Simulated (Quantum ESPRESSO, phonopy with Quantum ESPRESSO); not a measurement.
# KBr (Pm-3m): two roads to the force constants

Wanted: force constants of KBr (Pm-3m) by two methods.

Method: DFT LDA, scalar-relativistic, plane waves, JTH PAW pseudopotentials, in Quantum ESPRESSO 7.5.

### Step 1. Starting point

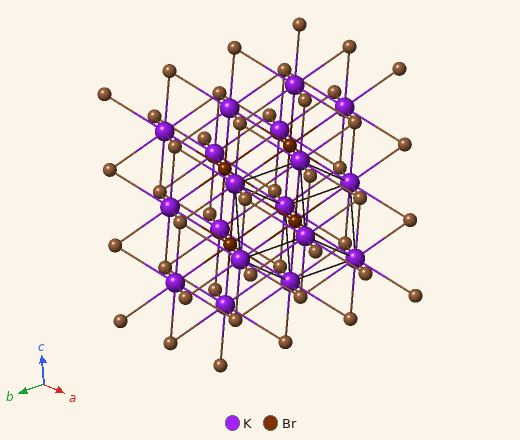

Start, viewed from a free direction; potassium purple, bromine brown. 1×2×2 cells are drawn. Some periodic images of atoms are drawn too.

### Step 2. A first look

Before anything dear is run, a loose run with smearing shows whether this is a metal and how far the cell is from rest.

The input, probe.in:

```
&control
   calculation = 'scf'
   prefix = 'x'
   outdir = './tmp'
   pseudo_dir = './pseudo'
   tprnfor = .true.
   tstress = .true.
   verbosity = 'high'
/
&system
   ibrav = 0
   nat = 2
   ntyp = 2
   ecutwfc = 40.0
   ecutrho = 200.0
   occupations = 'smearing'
   smearing = 'gaussian'
   degauss = 0.01
/
&electrons
   conv_thr = 1.0d-07
   mixing_beta = 0.7
   electron_maxstep = 100
/
ATOMIC_SPECIES
 K      39.0983  K.upf
 Br     79.9040  Br.upf
CELL_PARAMETERS angstrom
     4.043499000    0.000000000    0.000000000
     0.000000000    4.043499000    0.000000000
     0.000000000    0.000000000    4.043499000
ATOMIC_POSITIONS crystal
 K      0.000000000   0.000000000   0.000000000
 Br     0.500000000   0.500000000   0.500000000
K_POINTS automatic
 4 4 4 0 0 0
```

Run with:

```console
> OMP_NUM_THREADS=1 mpirun -n 4 pw.x -nk 4 -in probe.in > probe.out
```

The program printed:

```text
[banners, grids, parts of the stress and lines that vanish by symmetry left out]
Program PWSCF v.7.5
     file K.upf: wavefunction(s)  3S 4S 3P 4P 0D renormalized
     file Br.upf: wavefunction(s)  4S 0S 4P 0P renormalized
[...]
kinetic-energy cutoff     =      40.0000  Ry
     charge density cutoff     =     200.0000  Ry
     scf convergence threshold =      1.0E-07
[...]
Exchange-correlation= SLA PW NOGX NOGC
                           (   1   4   0   0   0   0   0)
[...]
48 Sym. Ops., with inversion, found
[...]
(     0          1          0      )
                  (     0          0          1      )
[...]
(  0.0000000  1.0000000  0.0000000 )
                  (  0.0000000  0.0000000  1.0000000 )
[...]
(     0         -1          0      )
[...]
(  0.0000000 -1.0000000  0.0000000 )
[...]
(     0          0          1      )
                  (     1          0          0      )
[...]
( -1.0000000  0.0000000  0.0000000 )
                  (  0.0000000  1.0000000  0.0000000 )
[...]
number of k points=    10  Gaussian smearing, width (Ry)=  0.0100
[...]
End of self-consistent calculation
[...]
the Fermi energy is     2.9208 ev
!    total energy              =    -307.80994809 Ry
[...]
convergence has been achieved in   7 iterations
[...]
atom    1 type  1   force =     0.00000000    0.00000000    0.00000000
     atom    2 type  2   force =     0.00000000    0.00000000    0.00000000
[...]
Total force =     0.000000     Total SCF correction =     0.000000
[...]
total   stress  (Ry/bohr**3)                   (kbar)     P=      -25.62
[...]
XML data file, charge density, pseudopotentials, collected wavefunctions

   JOB DONE.
```

It took 2.7 s on 4 MPI ranks of Intel Xeon 6975P-C (Granite Rapids), shared host; 9.7 s of CPU time.

Read from the output:

```
volume per atom   : 33.06 Å³
pressure          : -2.562 GPa
gap on the k-mesh : 3.464 eV
```

A gap of 3.5 eV opens on this mesh, so the crystal is taken as an insulator; the start stands at -2.6 GPa.

### Step 3. Relaxing the cell and atoms

Frequencies change by per cents with a per cent of volume, so the structure is first brought to rest at this level of theory.

The input, relax.in:

```
&control
   calculation = 'vc-relax'
   prefix = 'x'
   outdir = './tmp'
   pseudo_dir = './pseudo'
   tprnfor = .true.
   tstress = .true.
   forc_conv_thr = 2.0d-05
   etot_conv_thr = 1.0d-07
   nstep = 40
/
&system
   ibrav = 0
   nat = 2
   ntyp = 2
   ecutwfc = 40.0
   ecutrho = 200.0
   occupations = 'fixed'
   nbnd = 10
/
&electrons
   conv_thr = 1.0d-11
   mixing_beta = 0.7
   electron_maxstep = 100
/
&ions
/
&cell
   press_conv_thr = 0.1
/
ATOMIC_SPECIES
 K      39.0983  K.upf
 Br     79.9040  Br.upf
CELL_PARAMETERS angstrom
     4.043499000    0.000000000    0.000000000
     0.000000000    4.043499000    0.000000000
     0.000000000    0.000000000    4.043499000
ATOMIC_POSITIONS crystal
 K      0.000000000   0.000000000   0.000000000
 Br     0.500000000   0.500000000   0.500000000
K_POINTS automatic
 6 6 6 0 0 0
```

Run with:

```console
> OMP_NUM_THREADS=1 mpirun -n 4 pw.x -nk 4 -in relax.in > relax.out
```

The program printed:

```text
[banners, grids, parts of the stress and lines that vanish by symmetry left out]
[banner, memory and clock lines left out]
Program PWSCF v.7.5

[...]
kinetic-energy cutoff     =      40.0000  Ry
     charge density cutoff     =     200.0000  Ry
     scf convergence threshold =      1.0E-11
[...]
energy convergence thresh.=      1.0E-07
     force convergence thresh. =      2.0E-05
     press convergence thresh. =      1.0E-01
     Exchange-correlation= SLA PW NOGX NOGC
                           (   1   4   0   0   0   0   0)
[...]
48 Sym. Ops., with inversion, found
[...]
number of k points=    20
[...]
End of self-consistent calculation
[...]
highest occupied, lowest unoccupied level (ev):     2.0195    5.4879
!    total energy              =    -307.81030547 Ry
[...]
convergence has been achieved in  14 iterations
[...]
atom    1 type  1   force =     0.00000000    0.00000000    0.00000000
     atom    2 type  2   force =     0.00000000    0.00000000    0.00000000
     Total force =     0.000000     Total SCF correction =     0.000000
[...]
total   stress  (Ry/bohr**3)                   (kbar)     P=      -25.99
[...]
number of bfgs steps    =   0
[...]
CELL_PARAMETERS (angstrom)
[...]
ATOMIC_POSITIONS (crystal)
K                0.0000000000        0.0000000000        0.0000000000
Br               0.5000000000        0.5000000000        0.5000000000
[...]
New effective cutoffs (rho, wfc):  200.56   40.34
[...]
End of self-consistent calculation
[...]
highest occupied, lowest unoccupied level (ev):     2.1256    5.6325
!    total energy              =    -307.81131890 Ry
[...]
convergence has been achieved in  11 iterations
[...]
atom    1 type  1   force =     0.00000000    0.00000000    0.00000000
     atom    2 type  2   force =     0.00000000    0.00000000    0.00000000
     Total force =     0.000000     Total SCF correction =     0.000000
[...]
total   stress  (Ry/bohr**3)                   (kbar)     P=      -24.64
[...]
number of bfgs steps    =   1
[...]
WARNING: bfgs curvature condition failed, Theta= 0.851
[...]
CELL_PARAMETERS (angstrom)
[...]
ATOMIC_POSITIONS (crystal)
K                0.0000000000        0.0000000000        0.0000000000
Br               0.5000000000        0.5000000000        0.5000000000
[...]
New effective cutoffs (rho, wfc):  203.25   40.89
[...]
End of self-consistent calculation
[...]
highest occupied, lowest unoccupied level (ev):     2.2892    5.8561
!    total energy              =    -307.81271616 Ry
[...]
convergence has been achieved in  12 iterations
[...]
atom    1 type  1   force =     0.00000000    0.00000000    0.00000000
     atom    2 type  2   force =     0.00000000    0.00000000    0.00000000
     Total force =     0.000000     Total SCF correction =     0.000000
[...]
total   stress  (Ry/bohr**3)                   (kbar)     P=      -22.38
[...]
number of bfgs steps    =   2
[...]
CELL_PARAMETERS (angstrom)
[...]
ATOMIC_POSITIONS (crystal)
[...]
New effective cutoffs (rho, wfc):  207.40   41.72
[...]
End of self-consistent calculation
[...]
convergence has been achieved in  17 iterations
[...]
atom    1 type  1   force =     0.00000000    0.00000000    0.00000000
     atom    2 type  2   force =     0.00000000    0.00000000    0.00000000
     Total force =     0.000000     Total SCF correction =     0.000000
[...]
total   stress  (Ry/bohr**3)                   (kbar)     P=        2.88
[...]
number of bfgs steps    =   5
[...]
New effective cutoffs (rho, wfc):  221.08   44.47
[...]
highest occupied, lowest unoccupied level (ev):     3.4194    7.4251
!    total energy              =    -307.81717483 Ry
[...]
convergence has been achieved in  14 iterations
[...]
atom    1 type  1   force =     0.00000000    0.00000000    0.00000000
     atom    2 type  2   force =     0.00000000    0.00000000    0.00000000
     Total force =     0.000000     Total SCF correction =     0.000000
[...]
total   stress  (Ry/bohr**3)                   (kbar)     P=       -0.30
[...]
number of bfgs steps    =   6
[...]
New effective cutoffs (rho, wfc):  221.26   44.51
[...]
highest occupied, lowest unoccupied level (ev):     3.4310    7.4414
!    total energy              =    -307.81717530 Ry
[...]
convergence has been achieved in  12 iterations
[...]
atom    1 type  1   force =     0.00000000    0.00000000    0.00000000
     atom    2 type  2   force =     0.00000000    0.00000000    0.00000000
     Total force =     0.000000     Total SCF correction =     0.000000
[...]
total   stress  (Ry/bohr**3)                   (kbar)     P=       -0.01
[...]
number of bfgs steps    =   7
[...]
small trust_radius: resetting bfgs history
[...]
CELL_PARAMETERS (angstrom)
[...]
ATOMIC_POSITIONS (crystal)
[...]
New effective cutoffs (rho, wfc):  221.26   44.51
[...]
End of self-consistent calculation
[...]
highest occupied, lowest unoccupied level (ev):     3.4310    7.4415
!    total energy              =    -307.81717530 Ry
[...]
convergence has been achieved in   4 iterations
[...]
atom    1 type  1   force =     0.00000000    0.00000000    0.00000000
     atom    2 type  2   force =     0.00000000    0.00000000    0.00000000
     Total force =     0.000000     Total SCF correction =     0.000000
[...]
total   stress  (Ry/bohr**3)                   (kbar)     P=       -0.01
[...]
bfgs converged in   9 scf cycles and   8 bfgs steps
[...]
End of BFGS Geometry Optimization
     Final enthalpy           =    -307.8171753022 Ry
     File ./tmp/x.bfgs deleted, as requested
[...]
CELL_PARAMETERS (angstrom)
[...]
ATOMIC_POSITIONS (crystal)
K                0.0000000000        0.0000000000        0.0000000000
Br               0.5000000000        0.5000000000        0.5000000000
[...]
Final scf calculation at the relaxed structure.
[...]
kinetic-energy cutoff     =      40.0000  Ry
     charge density cutoff     =     200.0000  Ry
     scf convergence threshold =      1.0E-13
[...]
press convergence thresh. =      1.0E-01
     Exchange-correlation= SLA PW NOGX NOGC
                           (   1   4   0   0   0   0   0)
[...]
48 Sym. Ops., with inversion, found
[...]
number of k points=    20
[...]
c_bands:  1 eigenvalues not converged
     c_bands:  1 eigenvalues not converged
[...]
End of self-consistent calculation
[...]
highest occupied, lowest unoccupied level (ev):     3.4311    7.4414
!    total energy              =    -307.81711732 Ry
[...]
convergence has been achieved in  21 iterations
[...]
atom    1 type  1   force =     0.00000000    0.00000000    0.00000000
     atom    2 type  2   force =     0.00000000    0.00000000    0.00000000
     Total force =     0.000000     Total SCF correction =     0.000000
[...]
total   stress  (Ry/bohr**3)                   (kbar)     P=        0.10
[...]
XML data file, charge density, pseudopotentials, collected wavefunctions
```

Elapsed: 19 s, on 4 MPI ranks.

Relaxation path:

```
step  energy less that of the first step (eV)  largest force (eV/Å)  pressure (GPa)  volume (Å³)
   1                                   0.0000                0.0000           -2.60        66.11
   2                                  -0.0138                0.0000           -2.46        65.24
   3                                  -0.0328                0.0000           -2.24        63.94
   4                                  -0.0572                0.0000           -1.84        62.04
   5                                  -0.0830                0.0000           -1.08        59.25
   6                                  -0.0929                0.0000            0.29        55.65
   7                                  -0.0935                0.0000           -0.03        56.37
   8                                  -0.0935                0.0000            0.00        56.30
   9                                  -0.0935                0.0000            0.00        56.30
  10                                  -0.0927                0.0000            0.01        56.30
```

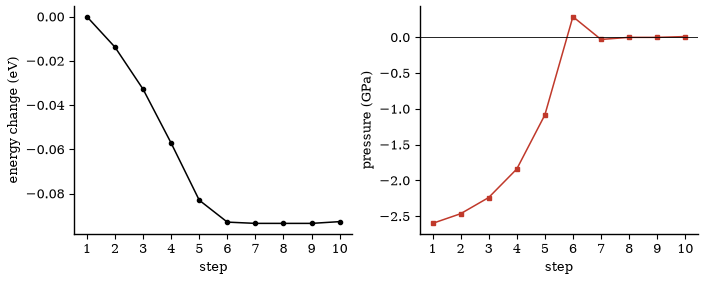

Energy and pressure along the relaxation.

```
conventional cell, symmetrised  before  after   change
                         a (Å)   4.043  3.833   -5.2 %
                         b (Å)   4.043  3.833   -5.2 %
                         c (Å)   4.043  3.833   -5.2 %
              volume (Å³/atom)   33.06  28.15  -14.8 %
```

The relaxed structure:

```xyz
2
Lattice="3.8327 0.0000 0.0000 0.0000 3.8327 0.0000 0.0000 0.0000 3.8327" Properties=species:S:1:pos:R:3 pbc="T T T"
K     0.0000    0.0000    0.0000
Br    1.9163    1.9163    1.9163
```

The last row of the table of steps is pw.x's closing run on a basis chosen anew for the final cell, so its energy can jump.

Numbers from this step:

| Property | Result |
| --- | --- |
| volume per atom | 28.15 Å³ |
| pressure | 0.01 GPa |
| gap on the k-mesh | 4.010 eV |

The volume changes by -14.8 % from the cell with which this run began.

### Step 4. Self-consistent run for the response

The response is built on this ground state, so it is converged far tighter than an energy would need. With a gap, occupations are fixed, which also allows the response to an electric field.

The input, scf.in:

```
&control
   calculation = 'scf'
   prefix = 'x'
   outdir = './tmp'
   pseudo_dir = './pseudo'
   tprnfor = .true.
   tstress = .true.
/
&system
   ibrav = 0
   nat = 2
   ntyp = 2
   ecutwfc = 40.0
   ecutrho = 200.0
   occupations = 'fixed'
   nbnd = 10
/
&electrons
   conv_thr = 1.0d-12
   mixing_beta = 0.7
   electron_maxstep = 100
/
ATOMIC_SPECIES
 K      39.0983  K.upf
 Br     79.9040  Br.upf
CELL_PARAMETERS angstrom
     3.832695649    0.000000000    0.000000000
     0.000000000    3.832695649    0.000000000
     0.000000000    0.000000000    3.832695649
ATOMIC_POSITIONS crystal
 K      0.000000000   0.000000000   0.000000000
 Br     0.500000000   0.500000000   0.500000000
K_POINTS automatic
 6 6 6 0 0 0
```

Run with:

```console
> OMP_NUM_THREADS=1 mpirun -n 4 pw.x -nk 4 -in scf.in > scf.out
```

The program printed:

```text
[banners, grids, parts of the stress and lines that vanish by symmetry left out]
[banner, memory and clock lines left out]
Program PWSCF v.7.5

[...]
kinetic-energy cutoff     =      40.0000  Ry
     charge density cutoff     =     200.0000  Ry
     scf convergence threshold =      1.0E-12
[...]
Exchange-correlation= SLA PW NOGX NOGC
                           (   1   4   0   0   0   0   0)
[...]
48 Sym. Ops., with inversion, found
[...]
number of k points=    20
[...]
End of self-consistent calculation
[...]
highest occupied, lowest unoccupied level (ev):     3.4311    7.4414
!    total energy              =    -307.81711732 Ry
[...]
convergence has been achieved in  22 iterations
[...]
atom    1 type  1   force =     0.00000000    0.00000000    0.00000000
     atom    2 type  2   force =     0.00000000    0.00000000    0.00000000
     Total force =     0.000000     Total SCF correction =     0.000000
[...]
total   stress  (Ry/bohr**3)                   (kbar)     P=        0.10
[...]
XML data file, charge density, pseudopotentials, collected wavefunctions
```

Run time: 4.1 s. Hardware: 4 MPI ranks; 15 s of CPU time.

The cell stands at 0.01 GPa, close enough for phonons.

[end of part 1 of 4]

[Host names and launcher messages were left out of these logs when they were recorded.]

[Logs are printed without paths, hosts, clocks, repeated set-up lines and the standing remarks that a program may print on its own settings, such as how far it seeks lower states.]

[Hosts, paths, dates, database ids (printed as entryN), source tags and the programs' standing remarks are cut or masked in the printed files.]
